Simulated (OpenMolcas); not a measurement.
Br²⁺: multiconfigurational calculation

Br²⁺. Computed at this level: state-averaged SS-CASPT2, IPEA shift 0, imaginary shift 0.1 hartree, closed shells 3d 4s correlated, active space 3 electrons in the shell 4p, basis ANO-RCC-VDZP, DKH2 scalar Hamiltonian, spin-orbit coupling by RASSI with atomic mean-field integrals (OpenMolcas).

Key numbers:

```tsv
quantity	value
outcome	converged
lowest level	4p³ ⁴S°₃/₂
first excited level	4p³ ²D°₃/₂, 18,614 cm⁻¹
energy of the lowest spin-free term	−2603.24295 hartree
energy of the lowest spin-orbit level	−2603.24428 hartree
CASPT2 correlation energy	−0.0761 hartree
largest spread among components of a term	0.0 cm⁻¹
lowest reference weight	0.957
hardware	1 CPU thread, shared host
wall time	0.58 s
```

Remarks:

The run is of multi-state type; this report uses its single-state energies. Limits: closed s shell leaves the highest p terms too high; only configurations of the active space are included.

Input file:
```
&GATEWAY
Coord
1

Br 0.0 0.0 0.0
Basis=ANO-RCC-VDZP
Group=XYZ
NoMove
AngMom=0.0 0.0 0.0
AMFI
&SEWARD
&RASSCF
FileOrb=start.orb
Symmetry=2
Spin=4
nActEl=3 0 0
Inactive=9 6
Ras2=0 3
CIRoot=1 1 1
SDav=1
CIMx=300
Iter=120 100
PrWF=0.3
OrbListing=Nothing
MaxOrb=0
Atom
>>> COPY $Project.JobIph JOB001
&RASSCF
FileOrb=start.orb
Symmetry=2
Spin=2
nActEl=3 0 0
Inactive=9 6
Ras2=0 3
CIRoot=8 8 1
SDav=8
CIMx=300
Iter=120 100
PrWF=0.3
OrbListing=Nothing
MaxOrb=0
Atom
>>> COPY $Project.JobIph JOB002
&RASSI
NrOfJobIphs=2 1 8
1
1 2 3 4 5 6 7 8
IphNames
JOB001
JOB002
EJob
SpinOrbit
DIPRint=1.0
SOCoupling=1000.0
Subsets=2
MEES
Property=10
'ANGMOM' 1 'ANGMOM' 2 'ANGMOM' 3 'MLTPL  1' 1 'MLTPL  1' 2 'MLTPL  1' 3
'AMFI' 1 'AMFI' 2 'AMFI' 3 'MLTPL  2' 6
SOProperty=3
'ANGMOM' 1 'ANGMOM' 2 'ANGMOM' 3
>>> COPY JOB001 $Project.JobIph
&CASPT2
Multistate=1 1
Frozen=3 6
IPEA=0.0
Imaginary=0.1
MaxIter=60
WThr=0.0 0.3 0.05
PrWF=0.5
NoMix
>>> COPY JOB002 $Project.JobIph
&CASPT2
Multistate=8 1 2 3 4 5 6 7 8
Frozen=3 6
IPEA=0.0
Imaginary=0.1
MaxIter=60
WThr=0.0 0.3 0.05
PrWF=0.5
NoMix
```

The file start.orb holds starting orbitals from an earlier step. A driver script formed the levels outside the program, from RASSI's spin-orbit matrix and the CASPT2 energies (for multi-state variants, the effective Hamiltonian), averaged over the components of each term or state. The log and the time are those of the CASPT2 step.

The program's output (extracts):
```
--- CASPT2 ---
Orbital specifications:
      -----------------------

      Symmetry species                           1   2
                                                ag  au
      Frozen orbitals                            3   6
      Inactive orbitals                          6   0
      Active orbitals                            0   3
      Secondary orbitals                         6   3
      Deleted orbitals                           0   0
      Number of basis functions                 15  12
Type of calculation                        SS-CASPT2
      Fock operator                              state-specific
      IPEA shift                                 0.00
      Real shift                                 0.00
      Imaginary shift                            0.10
      The input orbitals will be transformed to quasi-canonical
Reference energy:       -2603.1668365570
      E2 (Non-variational):      -0.0759161764
      Shift correction:          -0.0002002485
      E2 (Variational):          -0.0761164249
      Total energy:           -2603.2429529819
      Residual norm:              0.0000004811
      Reference weight:           0.96437
      Contributions to the CASPT2 correlation energy
      Active & Virtual Only:         -0.0162555165
      One Inactive Excited:          -0.0462758295
      Two Inactive Excited:          -0.0133848304
::    CASPT2 Root  1     Total energy:  -2603.24295298
--- CASPT2 ---
Orbital specifications:
      -----------------------

      Symmetry species                           1   2
                                                ag  au
      Frozen orbitals                            3   6
      Inactive orbitals                          6   0
      Active orbitals                            0   3
      Secondary orbitals                         6   3
      Deleted orbitals                           0   0
      Number of basis functions                 15  12
Type of calculation                        MS-CASPT2
      Fock operator                              state-specific
      IPEA shift                                 0.00
      Real shift                                 0.00
      Imaginary shift                            0.10
      The input orbitals will be transformed to quasi-canonical
Reference energy:       -2603.0743246011
      E2 (Non-variational):      -0.0810845732
      Shift correction:          -0.0002190099
      E2 (Variational):          -0.0813035831
      Total energy:           -2603.1556281842
      Residual norm:              0.0000001755
      Reference weight:           0.96150
      Contributions to the CASPT2 correlation energy
      Active & Virtual Only:         -0.0175800755
      One Inactive Excited:          -0.0495660535
      Two Inactive Excited:          -0.0139384443
Reference energy:       -2603.0743246011
      E2 (Non-variational):      -0.0810845732
      Shift correction:          -0.0002190100
      E2 (Variational):          -0.0813035832
      Total energy:           -2603.1556281842
      Residual norm:              0.0000001755
      Reference weight:           0.96150
      Contributions to the CASPT2 correlation energy
      Active & Virtual Only:         -0.0175800754
      One Inactive Excited:          -0.0495660534
      Two Inactive Excited:          -0.0139384443
::    CASPT2 Root  1     Total energy:  -2603.15562818
::    CASPT2 Root  2     Total energy:  -2603.15562818
::    CASPT2 Root  3     Total energy:  -2603.15562818
::    CASPT2 Root  4     Total energy:  -2603.15562818
::    CASPT2 Root  5     Total energy:  -2603.15562818
::    CASPT2 Root  6     Total energy:  -2603.10223799
::    CASPT2 Root  7     Total energy:  -2603.10223799
::    CASPT2 Root  8     Total energy:  -2603.10223799
::    MS-CASPT2 Root  1     Total energy:  -2603.15562856
::    MS-CASPT2 Root  2     Total energy:  -2603.15562818
::    MS-CASPT2 Root  3     Total energy:  -2603.15562818
::    MS-CASPT2 Root  4     Total energy:  -2603.15562818
::    MS-CASPT2 Root  5     Total energy:  -2603.15562781
::    MS-CASPT2 Root  6     Total energy:  -2603.10223799
::    MS-CASPT2 Root  7     Total energy:  -2603.10223799
::    MS-CASPT2 Root  8     Total energy:  -2603.10223799
```

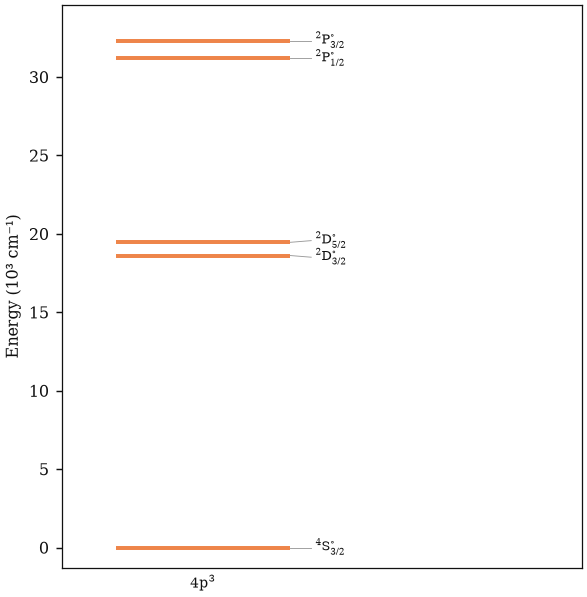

Fig. 1: Level diagram of Br²⁺. The lowest level is 4p³ ⁴S°₃/₂. The first excited level, 4p³ ²D°₃/₂, lies at 18,600 cm⁻¹. All levels drawn have odd parity, so no electric dipole line joins them. The leading LS term holds 97 % of a level on average. The ground level has g = 1.996. Spin-orbit coupling puts the ground level 292 cm⁻¹ below the lowest spin-free term.

```tsv
Configuration	Level	E (cm⁻¹)	LS purity (%)
4p³	⁴S°₃/₂	0	99
4p³	²D°₃/₂	18,610	94
4p³	²D°₅/₂	19,460	100
4p³	²P°₁/₂	31,180	100
4p³	²P°₃/₂	32,310	93
```

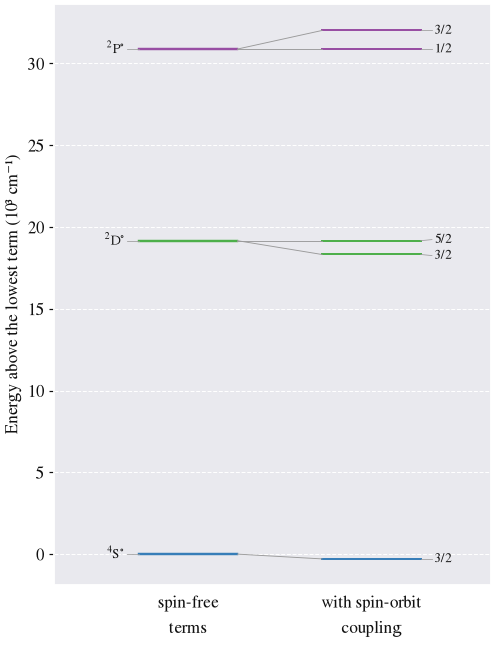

Fig. 2: Terms of Br²⁺ without and with spin-orbit coupling; numbers at the right are J. ⁴S° (at 0) gives the one level J = 3/2; ²D° (at 19,200 cm⁻¹) splits over 844 cm⁻¹ into J = 3/2, 5/2 from the bottom up (normal); ²P° (at 30,900 cm⁻¹) splits over 1,140 cm⁻¹ into J = 1/2, 3/2 from the bottom up (normal). The ground level lies 292 cm⁻¹ below the lowest term.
